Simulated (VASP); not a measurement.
# The band structure of AlN, by element

AlN in the hexagonal space group P6₃mc, a = 3.113 Å and c = 4.981 Å. Calculated in VASP with the LDA functional (14 × 14 × 8 k-points). The size of the dots shows how much of each state lies on each element, as shares of the weight projected on atoms.

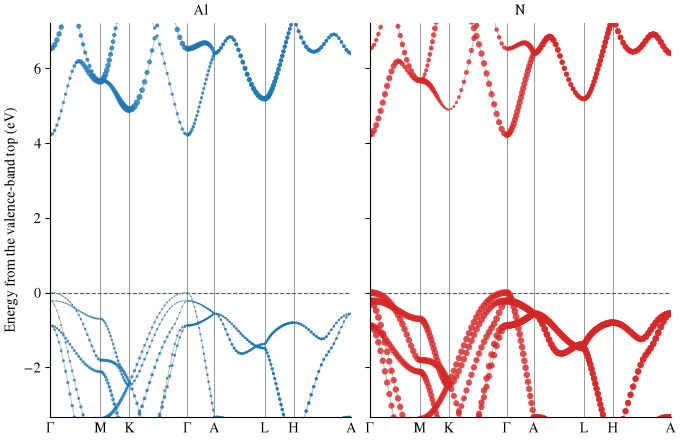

At the valence-band top, at Γ, 97 % of the weight lies on N and 3 % on Al. At the conduction-band bottom, at Γ, 76 % of the weight lies on N and 24 % on Al. Both band edges lie at Γ on this path. The gap is 4.22 eV and direct on this path, to within 0.01 eV. Gaps from LDA tend to fall short of measured ones, often by a third or more.

Measured cost: 57 s on 4 MPI ranks of AMD EPYC 7R43 (Zen 3), shared host (VASP, SCF and bands, LDA, AlN, 4 atoms, k-mesh 14×14×8, cutoff 520 eV).
